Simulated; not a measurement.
# Where Al_N puts its levels in the gap of AlN (P6_3mc)

Wanted: the transition levels of a antisite in AlN (P6_3mc), from a cell of 72 host atoms with 1 N taken out and 1 Al put in.

Main program and level: unnamed code; place-levels on r2SCAN runs: charge-transition levels and formation energies with image-charge correction and potential alignment at the atomic sites.

## 1. Set-up

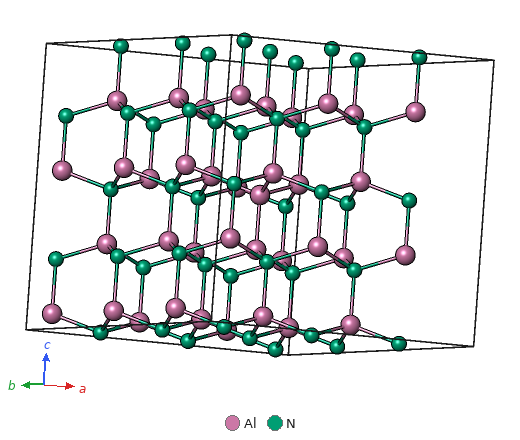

Start, viewed from a free direction; aluminium pink, nitrogen teal. Some periodic images of atoms are drawn too.

The cell holds 72 atoms: 37 Al and 35 N. Its edges and angles: a = 9.320 Å, b = 9.320 Å, c = 9.957 Å, α = 90.0°, β = 90.0°, γ = 120.0°. It derives from AlN (space group P6_3mc). Nearest the centre at fractional (0.556, 0.444, 0.440): Al35 at 0.00 Å, Al26 at 1.89 Å, Al58 at 1.89 Å, Al34 at 1.89 Å, Al33 at 1.90 Å, N32 at 3.07 Å, N28 at 3.07 Å, N64 at 3.07 Å.

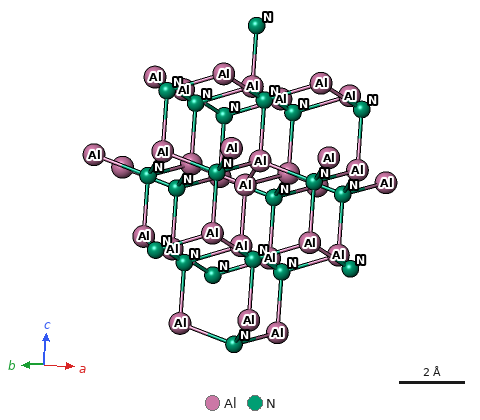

The atoms within 5 Å of the centre.

Structure file:

```xyz
72
Lattice="9.3201 0.0000 0.0000 -4.6600 8.0714 0.0000 0.0000 0.0000 9.9571" Properties=species:S:1:pos:R:3 pbc="T T T"
Al    1.5533    0.8968    2.4853
Al    0.0000    1.7937    4.9746
N     1.5533    0.8968    4.3851
N     0.0000    1.7937    1.8958
Al    1.5533    0.8968    7.4639
Al    0.0000    1.7937    9.9532
N     1.5533    0.8968    9.3637
N     0.0000    1.7937    6.8744
Al    0.0000    3.5873    2.4853
Al   -1.5533    4.4841    4.9746
N     0.0000    3.5873    4.3851
N    -1.5533    4.4841    1.8958
Al    0.0000    3.5873    7.4639
Al   -1.5533    4.4841    9.9532
N     0.0000    3.5873    9.3637
N    -1.5533    4.4841    6.8744
Al   -1.5533    6.2778    2.4853
Al   -3.1067    7.1746    4.9746
N    -1.5533    6.2778    4.3851
N    -3.1067    7.1746    1.8958
Al   -1.5533    6.2778    7.4639
Al   -3.1067    7.1746    9.9532
N    -1.5533    6.2778    9.3637
N    -3.1067    7.1746    6.8744
Al    4.6600    0.8968    2.4853
Al    3.1067    1.7937    4.9746
N     4.6600    0.8968    4.3851
N     3.1067    1.7937    1.8958
Al    4.6600    0.8968    7.4639
Al    3.1067    1.7937    9.9532
N     4.6600    0.8968    9.3637
N     3.1067    1.7937    6.8744
Al    3.1067    3.5873    2.4853
Al    1.5533    4.4841    4.9746
Al    3.1067    3.5873    4.3851
N     1.5533    4.4841    1.8958
Al    3.1067    3.5873    7.4639
Al    1.5533    4.4841    9.9532
N     3.1067    3.5873    9.3637
N     1.5533    4.4841    6.8744
Al    1.5533    6.2778    2.4853
Al    0.0000    7.1746    4.9746
N     1.5533    6.2778    4.3851
N     0.0000    7.1746    1.8958
Al    1.5533    6.2778    7.4639
Al    0.0000    7.1746    9.9532
N     1.5533    6.2778    9.3637
N     0.0000    7.1746    6.8744
Al    7.7667    0.8968    2.4853
Al    6.2134    1.7937    4.9746
N     7.7667    0.8968    4.3851
N     6.2134    1.7937    1.8958
Al    7.7667    0.8968    7.4639
Al    6.2134    1.7937    9.9532
N     7.7667    0.8968    9.3637
N     6.2134    1.7937    6.8744
Al    6.2134    3.5873    2.4853
Al    4.6600    4.4841    4.9746
N     6.2134    3.5873    4.3851
N     4.6600    4.4841    1.8958
Al    6.2134    3.5873    7.4639
Al    4.6600    4.4841    9.9532
N     6.2134    3.5873    9.3637
N     4.6600    4.4841    6.8744
Al    4.6600    6.2778    2.4853
Al    3.1067    7.1746    4.9746
N     4.6600    6.2778    4.3851
N     3.1067    7.1746    1.8958
Al    4.6600    6.2778    7.4639
Al    3.1067    7.1746    9.9532
N     4.6600    6.2778    9.3637
N     3.1067    7.1746    6.8744
```

Known beforehand: the electronic dielectric constant, (4.48, 4.48, 4.71), and the static one, (8.13, 8.13, 9.66), from a response run on this crystal (DFPT, PBEsol) at that run's own cell.

The cell's shortest repeat is 9.3 Å.

## 2. Charge states

Levels follow from differences of total energies between charge states, each relaxed by itself.

Random displacements of about 0.05 Å break the site symmetry at the start, so that the relaxation can reach a distorted minimum if there is one. Forces are taken at one point at (¼, ¼, ¼). The cell holds 2 electrons more than the neutral one, with a uniform background that keeps it neutral on the whole.

The sampling was tested on the host first: at the k-points planned (1x1x1 shifted 0.25 0.25 0.25) its energy lies -0.014 eV an atom from the dense-mesh value, under the bound of 0.02 eV set for this test; that bounds the host's error, not the defect's.

One state's input; the others differ in charge, spin, start and seed, and in occupations where the table says so.

Contents of qm2.relax/input.yaml:

```yaml
crystal:
  lattice:
    - [3.10669606, 3.0e-08, 0.0]
    - [-1.55334806, 2.6904777, 0.0]
    - [0.0, 0.0, 4.97856035]
  atoms:
    - { symbol: Al, position: [0.66666667, 0.33333333, 0.49920451] }
    - { symbol: Al, position: [0.33333333, 0.66666667, 0.99920451] }
    - { symbol: "N", position: [0.66666667, 0.33333333, 0.88079549] }
    - { symbol: "N", position: [0.33333333, 0.66666667, 0.38079549] }
  supercell: [3, 3, 2]
  defects: [{ substitution: { at: 34, symbol: Al } }]
total_charge: -2
basis:
  ecutwfc: 500
  xc_grid: 2
hamiltonian:
  xc: r2scan
kpoints:
  mp_grid: { grid: [1, 1, 1], shift: [0.25, 0.25, 0.25] }
scf:
  occupations: { method: fixed }
  max_iter: 80
output:
  forces: true
  charged_corrections: { epsilon: [4.48, 4.48, 4.71], static_epsilon: [8.13, 8.13, 9.66] }
relax:
  f_tol: 0.02
  max_steps: 80
  random_displacement: { amplitude: 0.05, seed: 268 }
checkpoint:
  write: "../qm2.relax.run"
  compress: false
  write_wavefunctions: true
  write_every: 100000
```

Launch:

```
> dft run input.yaml --threads 4 --pin off --max-ram 7536MiB --backend cpu --events-out ev --progress --plain --runs-dir out
```

The relaxed structure is kept and the sampling changed to a 2×2×2 shifted mesh.

The run of this state that the levels use, under r2SCAN:

Contents of qm2.point/input.yaml:

```yaml
crystal:
  checkpoint: "../qm2.relax.run"
  host: checkpoint
total_charge: -2
basis:
  ecutwfc: 500
  xc_grid: 2
hamiltonian:
  xc: r2scan
kpoints:
  mp_grid: { grid: [2, 2, 2], shift: [0.5, 0.5, 0.5] }
scf:
  occupations: { method: fermi_dirac, width: 0.01 }
  max_iter: 80
output:
  forces: true
  eigenvalues: true
  charged_corrections:
    epsilon: [4.48, 4.48, 4.71]
    static_epsilon: [8.13, 8.13, 9.66]
    defect_position: [0.555556, 0.444444, 0.440398]
  eigenstates: { localisation: true }
  populations: true
checkpoint:
  read: "../qm2.relax.run"
  write: "../qm2.point.run"
  compress: false
  write_wavefunctions: false
  write_every: 100000
```

Relaxations under r2SCAN at one point at (¼, ¼, ¼); times on 4 threads of Arm Neoverse V1, shared host:

```tsv
charge	moment (μB)	occupations	outcome	steps	largest displacement against the far atoms (Å)	time
−2	0	fixed	converged	16	0.83	2.9 min
−1	1	fixed	converged	10	0.54	5.4 min
0	0	fixed	not converged	-	-	69 s
0	0	fermi-dirac	converged	34	0.85	6.4 min
+1	1	fixed	converged	9	0.87	4.7 min
+2	0	fixed	converged	23	1.02	4.3 min
0	2	fixed	converged	11	0.67	5.5 min
```

Single points under r2SCAN at a 2×2×2 shifted mesh; times on 4 threads of Arm Neoverse V1, shared host:

```tsv
charge	moment (μB)	occupations	outcome	time
−2	0	fermi-dirac	converged	70 s
−1	1	fermi-dirac	converged	2.8 min
0	0	fermi-dirac	converged	75 s
+1	1	fermi-dirac	converged	3 min
+2	0	fermi-dirac	converged	70 s
0	2	fermi-dirac	converged	3.2 min
```

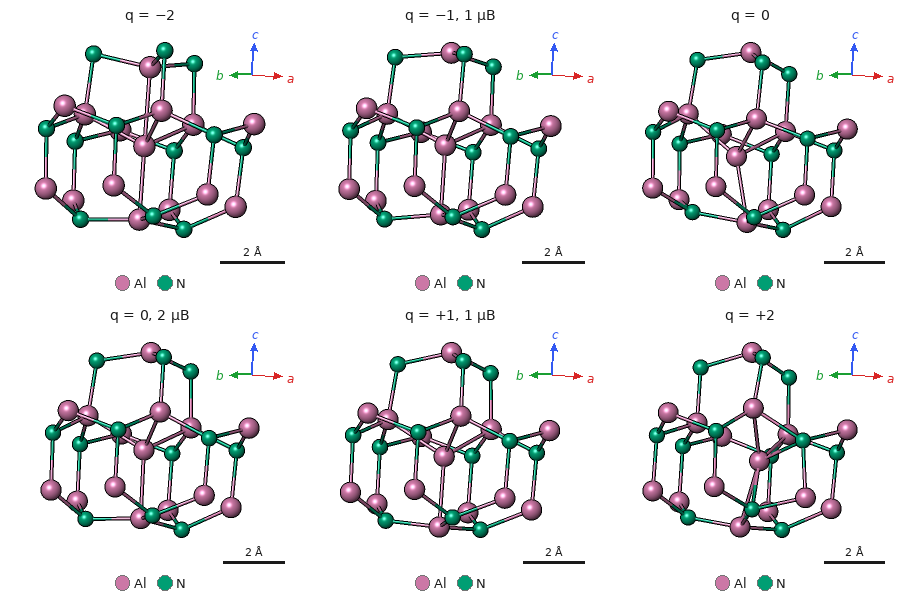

The structures near the centre after relaxation with r2SCAN, by charge.

Distances (Å) from Al35 to the nearest atoms after relaxation with r2SCAN:

```tsv
charge	moment (μB)	1.	2.	3.	4.	5.	6.
−2	0	Al 2.24	Al 2.24	Al 2.24	Al 2.34	Al 2.51	N 3.08
−1	1	Al 2.23	Al 2.24	Al 2.26	Al 2.27	Al 3.03	N 3.12
0	0	Al 2.26	Al 2.28	Al 2.33	Al 2.33	N 2.39	N 3.00
0	2	Al 2.29	Al 2.29	Al 2.30	Al 2.31	N 2.99	N 3.02
+1	1	Al 2.35	Al 2.35	Al 2.35	Al 2.36	N 2.90	N 2.90
+2	0	N 2.03	N 2.18	Al 2.25	Al 2.41	Al 2.45	Al 2.67
```

## 3. place-levels, r2SCAN

A charged cell interacts with its images and the background, and its potential has another zero than the host's. place-levels removes the first by a point-charge model, screened by the static dielectric constant since the ions have relaxed around the charge, and the second by comparing potentials at atoms far from the defect.

The host is a run of the defect-free crystal in the same cutoffs, grids and k-points, so that basis and sampling errors cancel in part in the differences. The host is run in a cell of 8 atoms on a matching mesh. Its band edges are searched through the zone by a band path, so the gap is smaller than, or equal to, that on the mesh. Chemical potentials are energies per atom of N (N2 molecule) and Al (fcc), run with the same functional and cutoff.

Contents of levels.point.yaml:

```yaml
host:
  run: host.point.run
states: [qm2.point.run, qm1_M1.point.run, q0.point.run, qp1_M1.point.run, qp2.point.run, q0_M2.point.run]
geometry_from:
  qm2.point.run: qm2.relax.run
  qm1_M1.point.run: qm1_M1.relax.run
  q0.point.run: q0.relax_smeared.run
  qp1_M1.point.run: qp1_M1.relax.run
  qp2.point.run: qp2.relax.run
  q0_M2.point.run: q0_M2.relax.run
  host.point.run: host.relax.run
chemical_potentials:
  "N":
    energy: -384.812052
    dataset: "<sha256 of the dataset>"
  Al:
    energy: -540.416008
    dataset: <sha256 of the dataset>
epsilon: [4.48, 4.48, 4.71]
static_epsilon: [8.13, 8.13, 9.66]
vertical:
  - { from: qm2.point.run, to: qm2.point_neutral.run }
  - { from: qm1_M1.point.run, to: qm1_M1.point_neutral.run }
  - { from: qp1_M1.point.run, to: qp1_M1.point_neutral.run }
  - { from: qp2.point.run, to: qp2.point_neutral.run }
```

Launch:

```
> dft place-levels levels.point.yaml -- --threads 4 --pin off --max-ram 7536MiB
```

Numbers of over 12 decimals in the logs are rounded to 6 here.

Log:

```text
[... repeated set-up lines and file paths are left out, and long positions are rounded to six places ...]
(+2/+1) 2.312 eV above the valence edge, 2.573 eV under the conduction edge
(+1/0) 2.839 eV above the valence edge, 2.046 eV under the conduction edge
(0/-1) 3.630 eV above the valence edge, 1.254 eV under the conduction edge
(-1/-2) 3.985 eV above the valence edge, 0.899 eV under the conduction edge
formation energy of charge +2: +7.293 eV with the Fermi level at the valence edge
formation energy of charge +1: +9.604 eV with the Fermi level at the valence edge
formation energy of charge 0: +12.443 eV with the Fermi level at the valence edge
formation energy of charge -1: +16.073 eV with the Fermi level at the valence edge
formation energy of charge -2: +20.059 eV with the Fermi level at the valence edge
vertical -2 to 0: no energy, since no alignment is typed
  the change from vertical[0].from (qm2.point.run) to vertical[0].to (qm2.point_neutral.run): by its potential at epsilon [4.48, 4.48, 4.71] it stands at 0.545 0.456 0.457, with an rms radius of about 2.0 Å (1.2 1.2 0.9 Å across the planes of the cell's [...]
vertical -1 to 0: no energy, since no alignment is typed
  the change from vertical[1].from (qm1_M1.point.run) to vertical[1].to (qm1_M1.point_neutral.run): by its potential at epsilon [4.48, 4.48, 4.71] it stands at 0.545 0.454 0.458, with an rms radius of about 1.9 Å (1.3 1.3 0.3 Å across the planes of the cell's [...]
vertical +1 to 0: no energy, since no alignment is typed
  the change from vertical[2].from (qp1_M1.point.run) to vertical[2].to (qp1_M1.point_neutral.run): by its potential at epsilon [4.48, 4.48, 4.71] it stands at 0.541 0.458 0.403, with an rms radius of about 1.9 Å (0.8 0.8 1.5 Å across the planes of the cell's [...]
vertical +2 to 0: no energy, since no alignment is typed
  the change from vertical[3].from (qp2.point.run) to vertical[3].to (qp2.point_neutral.run): by its potential at epsilon [4.48, 4.48, 4.71] it stands at 0.536 0.432 0.401, with an rms radius of about 2.4 Å (1.2 1.2 1.7 Å across the planes of the cell's [...]
  edges by r2scan, gap 4.885 eV; the host is sampled to repeats of 18.64 Å
  the defect's cells are sampled to repeats of 18.64 Å, like sampling
  charge +2: -33587.6343 eV with its correction of +1.078 eV, at epsilon [8.13, 8.13, 9.66], aligned at sites: +0.0129 eV, mean over 33 atomic sites at or beyond 4.66 Å from the host's site at [0.5554, 0.4446, 0.4403] by the defect at [0.5556, 0.4444, [...]
  charge +1: -33578.3993 eV with its correction of +0.333 eV, at epsilon [8.13, 8.13, 9.66], aligned at sites: +0.0699 eV, mean over 33 atomic sites at or beyond 4.66 Å from the host's site at [0.5554, 0.4446, 0.4403] by the defect at [0.5556, 0.4444, [...]
  charge 0: +0.000 eV for its dipole among its images, +0.068 omitted
  charge -1: -33558.0837 eV with its correction of +0.133 eV, at epsilon [8.13, 8.13, 9.66], aligned at sites: +0.1300 eV, mean over 33 atomic sites at or beyond 4.66 Å from the host's site at [0.5554, 0.4446, 0.4403] by the defect at [0.5556, 0.4444, [...]
  charge -2: -33547.1751 eV with its correction of +0.718 eV, at epsilon [8.13, 8.13, 9.66], aligned at sites: +0.1674 eV, mean over 33 atomic sites at or beyond 4.66 Å from the host's site at [0.5554, 0.4446, 0.4403] by the defect at [0.5556, 0.4444, [...]
  charge 0: states[2] (q0.point.run) stands 0.470 eV higher, with a moment of 0.00 μB against 2.00
  of states[4] (qp2.point.run): it parts from the run that its charge is read beside by 2 carriers, of which the mean alone is read, by its potential at epsilon [4.48, 4.48, 4.71], taken for that of held ions (one typed too small widens it): that is narrow, [...]
  of states[3] (qp1_M1.point.run): its displacements don't fall off away from the defect: farther atoms stand 0.039 Å off the host's places. [...]
  of states[5] (q0_M2.point.run): the far atoms show a dipole or second moment of the defect's charge, for which the correction takes or leaves out 0.068 eV: further moments aren't read, and the relaxed atoms' own pattern can pass for one, so compare a larger [...]
  of states[1] (qm1_M1.point.run): its displacements don't fall off away from the defect: farther atoms stand 0.045 Å off the host's places. [...]
  of states[0] (qm2.point.run): it parts from the run that its charge is read beside by 2 carriers, of which the mean alone is read, by its potential at epsilon [4.48, 4.48, 4.71], taken for that of held ions (one typed too small widens it): that is narrow, [...]
  of states[2] (q0.point.run): its displacements don't fall off away from the defect: farther atoms stand 0.062 Å off the host's places. [...]
  of vertical[0].from (qm2.point.run): its displacements don't fall off away from the defect: farther atoms stand 0.043 Å off the host's places. [...]
  vertical[0].to (qm2.point_neutral.run): levels filled in part (TS 0.014 eV): its energy is of no whole electron's
  of vertical[0].to (qm2.point_neutral.run): its displacements don't fall off away from the defect: farther atoms stand 0.043 Å off the host's places. [...]
  of vertical[1].from (qm1_M1.point.run): its displacements don't fall off away from the defect: farther atoms stand 0.045 Å off the host's places. [...]
  vertical[1].to (qm1_M1.point_neutral.run): levels filled in part (TS 0.018 eV): its energy is of no whole electron's
  of vertical[1].to (qm1_M1.point_neutral.run): its displacements don't fall off away from the defect: farther atoms stand 0.045 Å off the host's places. [...]
  of vertical[2].from (qp1_M1.point.run): its displacements don't fall off away from the defect: farther atoms stand 0.039 Å off the host's places. [...]
  vertical[2].to (qp1_M1.point_neutral.run): levels filled in part (TS 0.020 eV): its energy is of no whole electron's
  of vertical[2].to (qp1_M1.point_neutral.run): its displacements don't fall off away from the defect: farther atoms stand 0.039 Å off the host's places. [...]
  of vertical[3].from (qp2.point.run): its displacements don't fall off away from the defect: farther atoms stand 0.058 Å off the host's places. [...]
  vertical[3].to (qp2.point_neutral.run): levels filled in part (TS 0.002 eV): its energy is of no whole electron's
  of vertical[3].to (qp2.point_neutral.run): its displacements don't fall off away from the defect: farther atoms stand 0.058 Å off the host's places. [...]
```

Elapsed: 0.64 s, on 4 threads of Arm Neoverse V1, shared host.

[end of part 1 of 2]

[Logs are printed without paths, hosts, clocks, repeated set-up lines and the standing remarks that a program may print on its own settings, such as how far it seeks lower states.]

[Hosts, paths, dates, database ids (printed as entryN), source tags and the programs' standing remarks are cut or masked in the printed files.]

[Where a table of states has a column of steps, it counts the stored structures, which are thinned; the runs took as many ionic steps or more.]

[A defect's name tells the site on which it was built; relaxed atoms can leave that site.]

[For some hosts the program warned that the k-mesh of the response run may be too coarse for force constants and the static dielectric constant; such warnings are not shown here.]
